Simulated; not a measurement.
# V_O (site 2) (−1) in a 96-atom cell of ZrO2 (Pca2_1), part 2 of 2

One charge state (−1) of a vacancy in ZrO2 (Pca2_1), run in a cell of 96 host atoms with 1 O taken out.

Plane-wave PAW DFT, PBEsol; relaxation and single points of a defect supercell at fixed charge in a uniform background.

So far: Set-up; Relaxing the atoms, PBEsol.

**3. Single point**

Level of this step: plane-wave PAW DFT, PBEsol; single point of a charged defect supercell on the structure relaxed with PBEsol; PAW set soft_1.

Defect states can disperse in a cell of this size, so the energy is taken again at a 2×2×2 shifted mesh, on the relaxed structure. This run also reports how far each state near the gap is spread, and the spin density at the nuclei.

The sampling is now a 2×2×2 shifted mesh.

qm1_M1.point/input.yaml reads:

```yaml
crystal:
  checkpoint: "../qm1_M1.relax.run"
  host: checkpoint
total_charge: -1
basis:
  ecutwfc: 420
  xc_grid: 2
hamiltonian:
  xc: pbesol
  pseudopotentials: { kind: paw, paw: { folder: soft_1 }, xc_functional: pbe }
kpoints:
  mp_grid: { grid: [2, 2, 2], shift: [0.5, 0.5, 0.5] }
magnetization:
  spin_polarized: true
  initial_magnetization: 1
  spin_locking: { lock_magnetization: hard }
scf:
  occupations: { method: fermi_dirac, width: 0.01 }
  max_iter: 60
output:
  forces: true
  eigenvalues: true
  charged_corrections:
    epsilon: [5.41, 5.73, 5.43]
    static_epsilon: [22.67, 29.02, 27.41]
    defect_position: [0.268601, 0.730942, 0.500039]
  eigenstates: { localisation: true }
  populations: true
  efg: {}
  band_densities: [{ bands: [v1, v1] }, { bands: [c1, c1] }]
  write_density: true
  write_potential: true
  volumetric_format: npy
checkpoint:
  read: "../qm1_M1.relax.run"
  write: "../qm1_M1.point.run"
  compress: false
  write_wavefunctions: false
  write_every: 100000
```

Command:

```console
dft run input.yaml --threads 8 --pin off --max-ram 15073MiB --backend cpu --events-out ev --progress --plain --runs-dir out
```

Numbers of over 12 decimals in the logs are rounded to 6 here.

The log of the run:

```text
[...]
crystal.checkpoint: the structure is that of <dir>, a `relax` run, at its step 9: its result, under pbesol at a charge of -1 e; 95 atoms read, 0 with a starting moment; crystal.structure_sha256 for this input is
Zr: output.efg is read without spin–orbit coupling, which moves field gradients at and beside such atoms by some per cent and up to a factor of two; PAW files take it under magnetization.noncollinear and magnetization.spin_orbit
[...]
Crystal: 95 atoms, lattice volume = 1076.888 Å³
Basis set: ecut = 420 eV, 21045 PW (Γ), exchange–correlation on 144×160×144 points (8 copies of the dense FFT grid, shifted against one another)
Bands: 477, of which v1, the nominal top of the filled ones, is band 382 counted from 1 (381 counted from 0)
Symmetry: 1 space group operations
[...]
k-points: 4 of 8 (time reversal used)
[...]
Stability of the state it starts from, as read at its close in the collinear treatment: not read negative (Ritz values of 1 − χ₀K, real part plus size of imaginary part, from 1.1 to 1.7, by its mixing steps under no symmetry); [...]
Starting moments: Σ|m| = 1 μB on 95 of 95 sites; this step starts from the density that it was given
[...]
iter 1 solved again at ethr=1.92e-7 eV; its pass at ethr=3.10e-3 eV (dr2=1.47e-3 eV) is discarded
[...]
SCF iter   7: F=-167605.080062 eV  HF=-167605.080062 eV  |F-HF|=6.32e-9  |Δ(HF+E_count)|=   1.16e-8  Δρ=6.19e-7 (↑6.19e-7 ↓5.97e-7)  dr2=1.28e-8  dr2_m=4.47e-10  M=1.000 μB ∫|m|=1.071 μB  ethr=9.25e-12  ⟨swp⟩=8.0  Hψ=19912  notcnv=0
SCF 1 converged in 7 iterations: F = -167605.080062 eV  dr2 = 1.28e-8
[...]
SCF converged after 7 iterations
[...]
Magnetization: 1.0000 μB (382.0000 up, 381.0000 down)
Absolute magnetization: 1.0784 μB (∫|ρ↑−ρ↓|, with the PAW one-centre terms)
[...]
Per-site moments (μB) at R_I (Å): [(0.083088, 0.866712), (0.00176771, 0.838195), (0.00330634, 0.833819), [... 92 left out ...]
Free energy (F): -167605.080062 eV
[...]
Internal energy: -167605.080062 eV  (E = F + TS)
E sigma→0 (E₀):  -167605.080062 eV
Fermi energy:    14.714759 (↑ 14.753209, ↓ 14.160910) eV
[...]
--- Forces (eV/Å), atoms counted from 1 ---
  atom   1  Zr    -0.02014957     0.03402150    -0.01190429
  atom   2  Zr    -0.01141078    -0.01821769    -0.00501265
  [... 1 atom left out ...]
  atom   4  Zr     0.01501837    -0.01835744    -0.02425496
  [... 4 atoms left out ...]
  atom   9  O      0.01392074    -0.00702847    -0.00140839
  [... 19 atoms left out ...]
  atom  29  Zr    -0.02487224    -0.00326928     0.00996002
  [... 2 atoms left out ...]
  atom  32  Zr     0.00024375     0.01161109     0.03344347
  atom  33  O      0.02180069    -0.01354708     0.01320416
  [... 7 atoms left out ...]
  atom  41  O     -0.01584312    -0.00009880     0.00227343
  [... 1 atom left out ...]
  atom  43  O      0.02104084    -0.00174083    -0.00585273
  [... 46 atoms left out ...]
  atom  90  O     -0.00640312     0.01979588     0.00833392
  [... 1 atom left out ...]
  atom  92  O     -0.00323353    -0.02194818    -0.00548349
  [... 3 atoms left out ...]
  max |Σ_I F_I| component: 1.15e-5 eV/Å
--- PAW observables at the nuclei: V_zz in 10²¹ V/m², potentials from the cell's mean, atoms counted from 1 ---
  atom   1  Zr V_zz =    +3.404590   η = 0.9612   by run symmetry: allowed
            electrostatic potential = -5926.960858 V   contact ρ = 507897.419613 e/Å³   contact ρ_s (e/Å³): all electrons -0.260817, valence -0.123552
  [... 4 lines on atoms farther from the defect left out ...]
  atom   4  Zr V_zz =    +8.511009   η = 0.2365   by run symmetry: allowed
[...]
atom   9  O  V_zz =    +1.325247   η = 0.6900   by run symmetry: allowed
[...]
atom  29  Zr V_zz =    +6.323356   η = 0.2875   by run symmetry: allowed
[...]
atom  32  Zr V_zz =    +5.919164   η = 0.4570   by run symmetry: allowed
[...]
atom  33  O  V_zz =    +1.640775   η = 0.7316   by run symmetry: allowed
[...]
atom  41  O  V_zz =    -1.961286   η = 0.2040   by run symmetry: allowed
[...]
atom  43  O  V_zz =    +2.398660   η = 0.3054   by run symmetry: allowed
[...]
atom  90  O  V_zz =    +1.809112   η = 0.5645   by run symmetry: allowed
[...]
atom  92  O  V_zz =    +1.556066   η = 0.8529   by run symmetry: allowed
[...]
F Makov-Payne    = n/a  (the rows are of the electrons' constant alone; dft place-levels tells what screens the charge)
[...]
--- Band table (eV; the first three rows and the last of 8) ---
[...]
[... further k-points left out ...]
--- Löwdin populations: 95 sites ---
  site symbol       q [e]    m [muB]
     0     Zr     10.8234     0.2360
     1     Zr     10.5930     0.0050
  [... 1 atom left out ...]
     3     Zr     10.8174     0.2017
  [... 4 atoms left out ...]
     8      O      6.6497     0.0027
  [... 19 atoms left out ...]
    28     Zr     10.7617     0.0928
  [... 2 atoms left out ...]
    31     Zr     10.8658     0.1764
    32      O      6.6628    -0.0003
  [... 7 atoms left out ...]
    40      O      6.6381    -0.0054
  [... 1 atom left out ...]
    42      O      6.6583     0.0002
  [... 46 atoms left out ...]
    89      O      6.6396     0.0023
  [... 1 atom left out ...]
    91      O      6.6667     0.0002
  [... 3 atoms left out ...]
  spilling = 0.004277 (of n_electrons = 763.000000)
--- Band densities, each state counted as filled ---
  window                                       electrons  max residual (eV)  cut levels
  bands: [v1, v1]                    1.000000 + 1.000000             4.9e-4           0
  bands: [c1, c1]                    1.000000 + 1.000000             3.1e-4           0
```

Run time: 3.8 min. Hardware: 8 threads of Arm Neoverse V2, shared host; peak memory 9.4 GiB.

Under PBEsol at a 2×2×2 shifted mesh the largest force component on this structure is 0.03 eV/Å.

From eigenstates.tsv, first k-point; energies on the run's zero. The participation number counts the atoms that a state is spread over, of 95; bands count from 0.

```tsv
spin	band	energy (eV)	occupation	participation	largest share on	share
down	375	10.747	1.00	23.2	O12	0.09
down	376	10.788	1.00	21.4	O35	0.11
down	377	10.806	1.00	34.9	O12	0.07
down	378	10.898	1.00	36.4	O18	0.05
down	379	10.918	1.00	39.9	O12	0.05
down	380	13.469	1.00	8.4	Zr32	0.21
down	381	14.875	0.00	19.9	Zr1	0.12
down	382	14.966	0.00	58.0	Zr5	0.04
down	383	14.999	0.00	58.9	Zr4	0.04
down	384	15.049	0.00	53.4	Zr74	0.04
down	385	15.066	0.00	53.6	Zr48	0.04
up	376	10.786	1.00	22.5	O35	0.11
up	377	10.802	1.00	36.1	O12	0.07
up	378	10.895	1.00	35.9	O18	0.05
up	379	10.914	1.00	39.7	O12	0.05
up	380	13.294	1.00	8.5	Zr32	0.21
up	381	14.573	1.00	13.2	Zr1	0.16
up	382	14.945	0.00	58.1	Zr5	0.04
up	383	14.975	0.00	58.5	Zr4	0.04
up	384	15.028	0.00	53.8	Zr74	0.05
up	385	15.054	0.00	55.3	Zr48	0.04
up	386	15.104	0.00	51.4	Zr26	0.04
```

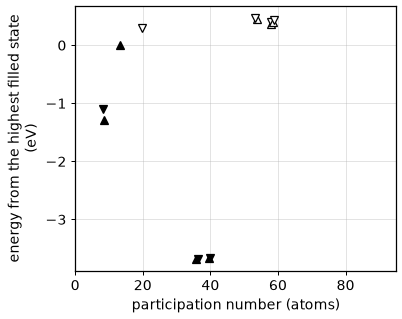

States next to the filling edge at the first k-point: energy against spread. Filled marks are occupied, open marks empty; triangles up and down are the spins.

Under PBEsol at the first k-point of a 2×2×2 shifted mesh, the highest filled state is spin up, spread over 13 of 95 atoms, and the lowest empty one, 0.30 eV above it, is spin down, spread over 20 of 95 atoms.

Löwdin populations of the atoms near the centre, and their excess over far atoms of the same element, which can also hold differences between inequivalent host sites (the log counts sites from 0):

```tsv
atom	distance from the centre (Å)	electrons	excess
Zr4	2.04	10.817	0.227
Zr32	2.08	10.866	0.275
Zr1	2.18	10.823	0.233
Zr29	2.26	10.762	0.171
O33	2.46	6.663	-0.004
O9	2.49	6.650	-0.017
O41	2.50	6.638	-0.029
O43	2.65	6.658	-0.009
```

The largest moments in the atoms' spheres: Zr1 0.08, Zr4 0.07, Zr32 0.06, Zr29 0.03, O11 0.01, Zr77 0.01 μB.

Isotropic hyperfine couplings from the contact spin densities (Fermi contact term with core polarisation, no dipolar part), the largest:

```tsv
atom	isotope	distance from the centre (Å)	contact spin density (e/Å³)	A (MHz)
Zr1	91Zr	2.18	-0.261	16.1
Zr4	91Zr	2.04	-0.238	14.7
Zr29	91Zr	2.26	0.198	-12.3
O11	17O	3.27	0.127	-11.4
Zr32	91Zr	2.08	-0.125	7.7
Zr76	91Zr	4.02	0.0910	-5.6
Zr77	91Zr	4.54	-0.0577	3.6
O37	17O	4.24	0.0388	-3.5
O42	17O	2.82	0.0302	-2.7
Zr3	91Zr	4.50	-0.0300	1.9
```

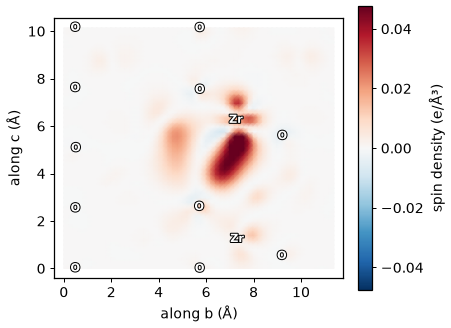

Spin density in the bc plane at fractional x = 0.269, through the centre, with atoms of Zr and O within 0.45 Å of it.

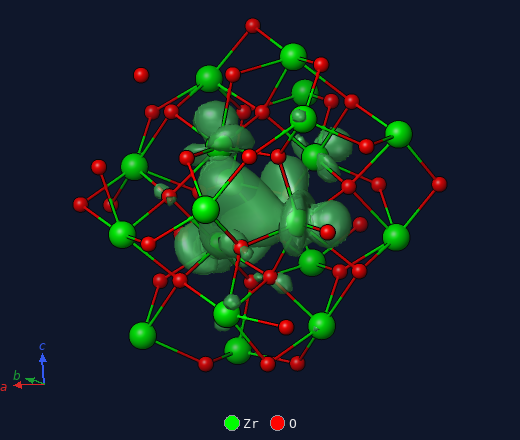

Surface of spin density = 0.011 e/Å³, which holds about 50 % of the integral of its size. Atoms within 5.5 Å of the centre are drawn. Bonds to atoms that aren't drawn are left out.

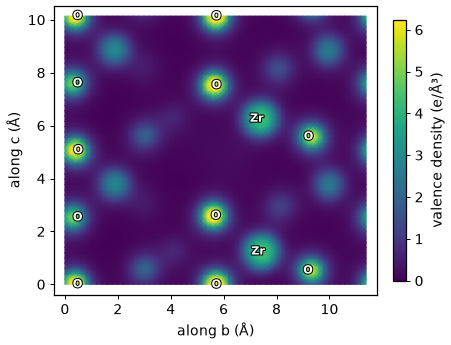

Valence density in the bc plane at fractional x = 0.269, through the centre, with atoms of Zr and O within 0.45 Å of it. It is the smooth field of the valence electrons, not physical close to the nuclei.

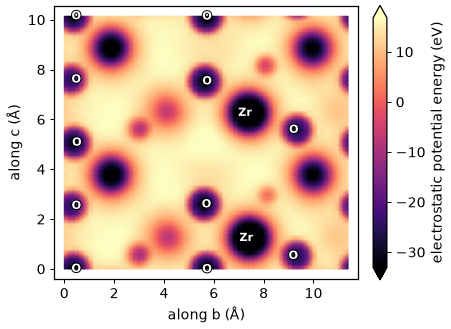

Electrostatic potential energy in the bc plane at fractional x = 0.269, through the centre, with atoms of Zr and O within 0.45 Å of it. With pseudopotentials it is smooth inside the atoms' cores, unlike the true potential.

From the caveats of place-levels on the PBEsol run of this state at a 2×2×2 shifted mesh, each cut to its opening words:

- charge −1 (1 μB): it parts from the run at its places by a charge that spreads by about 1.8 Å along one vector (1.7 Å or more is wide), by its potential at epsilon [5.41, 5.73, [...]
- charge −1 (1 μB): its displacements don't fall off away from the defect: farther atoms stand 0.016 Å off the host's places

**4. Outcome**

```json
{
 "charge": "−1",
 "total moment": "1.00 μB, locked in the input",
 "energy gained in the first finished relaxation of this state as set up": "1.90 eV, from the randomly displaced start",
 "largest displacement from the ideal sites": "0.15 Å",
 "atoms nearest to the centre": "Zr 2.04, Zr 2.08, Zr 2.18, Zr 2.26, O 2.46, O 2.49, O 2.50 Å",
 "correction by place-levels, image charge and alignment (PBEsol)": "0.14 eV",
 "highest filled state at the first k-point": "spin up, spread over 13 of 95 atoms",
 "lowest empty state at the first k-point": "0.30 eV above it, spin down, spread over 20 of 95 atoms",
 "largest contact hyperfine coupling": "16.1 MHz (91Zr, Zr1)"
}
```

What this shows: At charge −1 the cell relaxes by 1.90 eV from its start (a figure that depends in part on that start) in its first finished relaxation; after the last one (PBEsol) atoms stand up to 0.15 Å from the ideal sites; at the first k-point the highest filled state is spread over 13 of 95 atoms and the lowest empty one lies 0.30 eV above it. place-levels (PBEsol) holds charge −1 at 1 μB, and puts (0/−1) at 3.73 eV above the valence top, with a gap of 3.86 eV. The energy fell by 1.904 eV from the randomly displaced start; against the sites as typed, O11 ends farthest off, by 0.15 Å, once the mean shift is taken out. Against a neutral run at the same places, place-levels reads the difference in charge as wide (1.79 Å where it is widest against the cell, wide from 1.75 Å); the carrier so read can be that of either run. Limits: PBEsol makes the gap too small and tends to spread out bound carriers.

[Logs are printed without paths, hosts, clocks, repeated set-up lines and the standing remarks that a program may print on its own settings, such as how far it seeks lower states.]

[Hosts, paths, dates, database ids (printed as entryN), source tags and the programs' standing remarks are cut or masked in the printed files.]

[A defect's name tells the site on which it was built; relaxed atoms can leave that site.]

[For some hosts the program warned that the k-mesh of the response run may be too coarse for force constants and the static dielectric constant; such warnings are not shown here.]
